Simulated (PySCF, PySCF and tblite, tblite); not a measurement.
# C7H10O: conformers and averaged spectra, part 2 of 2

PySCF and tblite. Atoms count from 0. Earlier steps stand in the parts before.

## 6. Couplings, conformer 2: B3LYP/6-31G*+pcJ-1

The job: settings as JSON, then the geometry in Å.

```
{"job": {"xc": "B3LYP", "basis": {"default": "6-31G*", "H": "pcJ-1"}, "nuclei": ["H", "F", "P", "Si", "B"], "kind": "j"}, "charge": 0, "multiplicity": 1}
O     -0.800038    -1.937731     0.509556
C     -0.186881    -0.921204     0.253726
C      1.271139    -0.976051    -0.025570
C      2.213637     0.121213     0.405920
C      1.928837    -0.072908    -1.040578
C     -0.858737     0.401419     0.210423
C     -2.292877     0.425238    -0.270223
C     -2.006171     0.617721     1.172311
H      1.646423    -1.991103     0.036477
H      3.176047    -0.181722     0.789165
H      1.799467     0.979708     0.911565
H      2.693196    -0.510720    -1.664212
H      1.313919     0.648785    -1.555614
H     -0.244396     1.257611    -0.025862
H     -2.708493    -0.522647    -0.576431
H     -2.608463     1.269569    -0.864042
H     -2.228099    -0.200205     1.840703
H     -2.117269     1.599345     1.607343
```

What it wrote:

```text
coarse grid: 14888 points
cycle   1  E = -347.8421059903  dE =  1.344e+00  |g| = 8.613e-01  |ddm| = 3.767e+00
cycle   2  E = -347.3293107248  dE =  5.128e-01  |g| = 1.799e+00  |ddm| = 2.853e+00
cycle   3  E = -347.9875391246  dE = -6.582e-01  |g| = 2.448e-01  |ddm| = 2.280e+00
cycle   4  E = -348.0014863878  dE = -1.395e-02  |g| = 7.540e-02  |ddm| = 3.060e-01
cycle   5  E = -348.0027963361  dE = -1.310e-03  |g| = 1.418e-02  |ddm| = 7.591e-02
cycle   6  E = -348.0028380796  dE = -4.174e-05  |g| = 5.459e-03  |ddm| = 1.842e-02
cycle   7  E = -348.0028453836  dE = -7.304e-06  |g| = 1.176e-03  |ddm| = 7.525e-03
final grid: 143384 points
cycle   8  E = -347.9383791041  dE = -5.575e-05  |g| = 8.739e-03  |ddm| = 3.075e-02
cycle   9  E = -347.9383507438  dE =  2.836e-05  |g| = 1.443e-02  |ddm| = 1.998e-02
cycle  10  E = -347.9383965299  dE = -4.579e-05  |g| = 3.183e-03  |ddm| = 1.440e-02
cycle  11  E = -347.9383985389  dE = -2.009e-06  |g| = 2.494e-04  |ddm| = 2.895e-03
cycle  12  E = -347.9383985496  dE = -1.066e-08  |g| = 1.233e-04  |ddm| = 3.610e-04
cycle  13  E = -347.9383985533  dE = -3.693e-09  |g| = 2.760e-05  |ddm| = 1.629e-04
cycle  14  E = -347.9383985535  dE = -1.795e-10  |g| = 8.348e-06  |ddm| = 3.557e-05
converged SCF energy = -347.9383985535

Indirect spin-spin couplings (Hz)
  i      j    bonds     total        FC       PSO       DSO        SD
  8 H    9 H    3      9.926     9.853     0.154    -0.081         -
  8 H   10 H    3      4.884     5.674     1.810    -2.601         -
  8 H   11 H    3      9.935     9.862     0.153    -0.080         -
  8 H   12 H    3      4.882     5.672     1.810    -2.600         -
  8 H   13 H    4     -0.316     0.218     1.122    -1.655         -
  8 H   15 H    5     -0.275     0.114     0.854    -1.243         -
  8 H   17 H    5     -0.275     0.113     0.853    -1.242         -
  9 H   10 H    2     -7.117    -6.525     2.272    -2.864         -
  9 H   11 H    3      9.710     9.782     0.379    -0.452         -
  9 H   12 H    3      6.284     7.159     1.896    -2.771         -
  9 H   13 H    5     -0.288    -0.014     0.682    -0.956         -
  9 H   14 H    6     -0.198     0.124     0.744    -1.066         -
  9 H   15 H    6     -0.321    -0.035     0.696    -0.981         -
  9 H   16 H    6     -0.263    -0.037     0.492    -0.718         -
 10 H   11 H    3      6.284     7.159     1.896    -2.771         -
 10 H   12 H    3     10.394    10.410     0.248    -0.264         -
 10 H   13 H    5      0.537    -0.400    -2.052     2.990         -
 10 H   14 H    6     -0.200     0.062     0.611    -0.873         -
 10 H   17 H    6      0.166     0.044    -0.315     0.437         -
 11 H   12 H    2     -7.122    -6.530     2.272    -2.864         -
 11 H   13 H    5     -0.289    -0.015     0.682    -0.957         -
 11 H   14 H    6     -0.264    -0.037     0.493    -0.720         -
 11 H   16 H    6     -0.199     0.124     0.744    -1.066         -
 11 H   17 H    6     -0.321    -0.035     0.696    -0.981         -
 12 H   13 H    5      0.536    -0.400    -2.050     2.986         -
 12 H   15 H    6      0.165     0.044    -0.313     0.433         -
 12 H   16 H    6     -0.201     0.061     0.611    -0.873         -
 13 H   14 H    3      4.202     4.965     1.770    -2.534         -
 13 H   15 H    3      8.780     8.695     0.108    -0.022         -
 13 H   16 H    3      4.198     4.961     1.770    -2.533         -
 13 H   17 H    3      8.787     8.701     0.107    -0.022         -
 14 H   15 H    2     -5.315    -4.663     2.288    -2.941         -
 14 H   16 H    3     10.698    10.667     0.134    -0.103         -
 14 H   17 H    3      6.636     7.532     1.888    -2.784         -
 15 H   16 H    3      6.636     7.532     1.888    -2.784         -
 15 H   17 H    3      9.848     9.953     0.389    -0.494         -
 16 H   17 H    2     -5.303    -4.650     2.288    -2.941         -
```

It took 28 s on 1 thread of Arm Neoverse V2, shared host; peak memory 1 GiB.

This run: HOMO -6.55 eV, LUMO -0.28 eV; dipole 3.01 D.

## 7. Boltzmann average: properties at PBE0/pcSseg-1 in chloroform

The job: settings as JSON, then the geometry in Å.

```
{"job": {"study": "conf", "smiles": "O=C(C1CC1)C1CC1", "search": {"seed": 5624, "n_embed": 90, "ff_keep": 18, "window": 3.0, "nmax": 10, "temps": [220, 260, 298.15, 340, 380], "t_ref": 298.15, "order": 0.001}, "level": {"nmr": {"xc": "PBE0", "basis": "pcSseg-1", "solvent": "chloroform"}, "j": {"xc": "B3LYP", "basis": {"default": "6-31G*", "H": "pcJ-1"}, "nuclei": ["H", "F", "P", "Si", "B"]}}, "kind": "conf"}, "charge": 0, "multiplicity": 1}
O      0.280758     1.338542    -0.685099
C      0.057736     0.275804    -0.142866
C     -1.314210    -0.278874    -0.023102
C     -2.282633     0.008445    -1.148905
C     -2.450150     0.704798     0.149749
C      1.138390    -0.555100     0.445284
C      2.487204    -0.530141    -0.238649
C      2.316780     0.168020     1.058691
H     -1.396339    -1.233682     0.478435
H     -2.975587    -0.771725    -1.424206
H     -1.893420     0.579331    -1.978128
H     -3.262573     0.421649     0.801221
H     -2.174227     1.747068     0.199661
H      0.824366    -1.482989     0.903939
H      2.559198     0.075852    -1.128924
H      3.047513    -1.451762    -0.273986
H      2.272832     1.246407     1.046129
H      2.755603    -0.255326     1.949100
```

What it wrote:

```text
conformer  sym    E(xTB)   E(DFT)   G(298.15 K)  weight  dipole/D
    1     C2v     0.000    0.000    0.000   0.8698    3.423
    2     Cs      0.694    1.217    1.125   0.1302    3.971

mean shielding (ppm) by class
class atoms           220 K      260 K   298.15 K      340 K      380 K
  0 O  0           -181.361   -183.221   -185.091   -187.112   -188.938
  1 C  1            -35.152    -35.048    -34.943     -34.83    -34.728
  2 C  2,5          162.096    162.218    162.342    162.475    162.595
  3 C  3,4,6        172.203     172.33    172.457    172.594    172.718
  4 H  8,13          29.439     29.465     29.492      29.52     29.546
  5 H  9,11,15       30.652     30.654     30.656     30.658      30.66
  6 H  10,12,14      30.672      30.67     30.669     30.667     30.665
```

It took 100 s on 1 thread of Arm Neoverse V2, shared host. This counts the runs that the step sums up.

The search (ETKDG and KDG, MMFF94s, GFN2-xTB) embedded 90 structures, kept 4 distinct ones after the force field and 2 after xTB; 2 were carried on (window 3.0 kcal/mol at the search's own energies). Energies: PBE0/pcSseg-1 in chloroform with D3(BJ).

Conformer by conformer (298 K):

| no. | group | mirror pair | ΔE xTB | ΔE DFT | ΔG | weight (%) | μ (D) | O0–C1–C2–C3 (°) | O0–C1–C5–C6 (°) | A, B, C (GHz) |
| --- | --- | --- | --- | --- | --- | --- | --- | --- | --- | --- |
| 1 | C2v | no | 0.00 | 0.00 | 0.00 | 87.0 | 3.42 | 33 | -34 | 5.58, 1.19, 1.16 |
| 2 | Cs | no | 0.69 | 1.22 | 1.12 | 13.0 | 3.97 | -144 | -33 | 3.92, 1.43, 1.25 |

Energies in kcal/mol. ΔG holds xTB vibrations and rotation, symmetry numbers and mirror pairs.

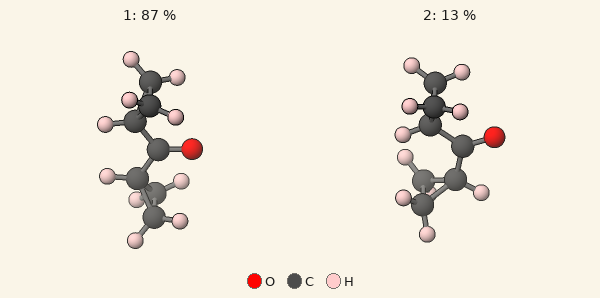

Conformers, most populated first.

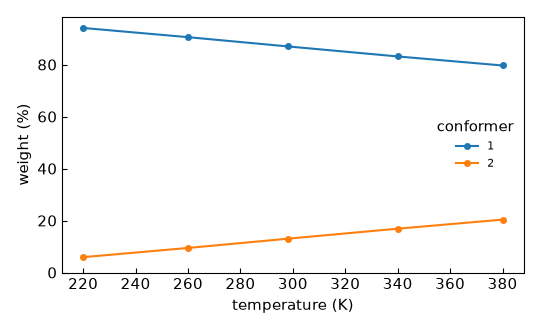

Weights against temperature.

How the weights hang on the way they are made:

| scheme | 1 | 2 | mean μ (D) |
| --- | --- | --- | --- |
| DFT free energy | 87 | 13 | 3.49 |
| DFT energy, symmetry counted | 80 | 20 | 3.54 |
| DFT energy alone | 89 | 11 | 3.48 |
| xTB energy, symmetry counted | 62 | 38 | 3.63 |
| xTB free energy | 73 | 27 | 3.57 |
| lowest conformer only | 100 | 0 | 3.42 |
| equal weights | 50 | 50 | 3.70 |
| conformers found from three starts alone | 100 | 0 | 3.42 |

Shifts against references run at the same level (17O H2O 342.2, 1H TMS 31.70, 13C TMS 187.6 ppm of shielding), by class of atoms, at 298 K:

| atoms | environment | no. 1 | no. 2 | average | measured |
| --- | --- | --- | --- | --- | --- |
| C1 | ketone carbonyl carbon | 222.9 | 220.0 | 222.5 | – |
| C2, C5 | three-membered-ring carbon | 25.7 | 22.2 | 25.2 | – |
| C3, C4, C6, C7 | three-membered-ring carbon | 15.6 | 12.0 | 15.1 | – |
| H8, H13 | hydrogen on a three-membered-ring carbon | 2.30 | 1.56 | 2.21 | 1.70 |
| H9, H11, H15, H17 | hydrogen on a three-membered-ring carbon | 1.05 | 0.99 | 1.04 | – |
| H10, H12, H14, H16 | hydrogen on a three-membered-ring carbon | 1.02 | 1.07 | 1.03 | – |
| O0 | ketone oxygen | 520.5 | 573.0 | 527.3 | – |

Measured: solution, not stated per compound (mostly CDCl3 or CCl4); Pretsch, Buehlmann, Badertscher, Structure Determination of Organic Compounds, 4th ed. (2009).

Couplings (Hz, B3LYP/6-31G*+pcJ-1; one pair named for each class), from conformers that hold 100 % of the weight:

| pair | bonds | no. 1 | no. 2 | average |
| --- | --- | --- | --- | --- |
| H9–H10 | 2 | -5.4 | -6.2 | -5.5 |
| H10–H12 | 3 | 10.8 | 10.6 | 10.8 |
| H9–H11 | 3 | 9.8 | 9.8 | 9.8 |
| H8–H9 | 3 | 8.7 | 9.4 | 8.8 |
| H9–H12 | 3 | 6.8 | 6.5 | 6.7 |
| H8–H10 | 3 | 4.1 | 4.5 | 4.2 |
| H8–H13 | 4 | 1.0 | -0.3 | 0.8 |

Effective distances for nuclear Overhauser effects, ⟨r⁻⁶⟩^(−1/6) over all pairs of two classes (Å): H9···H10 2.27; H8···H9 2.81; H8···H10 3.24.

## 8. Results

What follows sums up all 2 parts.

| quantity | value |
| --- | --- |
| conformers | 2; the first in weight is no. 1 (C2v), 87 % at 298 K |
| root-mean-square dipole | 3.50 D |
| averaged 13C shifts (PBE0/pcSseg-1 in chloroform) | 222.5, 25.2, 15.1 ppm |
| averaged 1H shifts (PBE0/pcSseg-1 in chloroform) | 2.21, 1.04, 1.03 ppm |

Conformer 1 leads with 87 % at 298 K, and its share goes from 94 % at 220 K to 80 % at 380 K. Among conformers over 5 %, H8, H13 differ by 0.74 ppm, while the average moves by 0.11 ppm from 220 to 380 K. Against 1 measured 1H shift the average misses by 0.51 ppm, the leading conformer alone by 0.60 ppm. Vibration is missing from the shifts, so part of that gap is not the functional's.
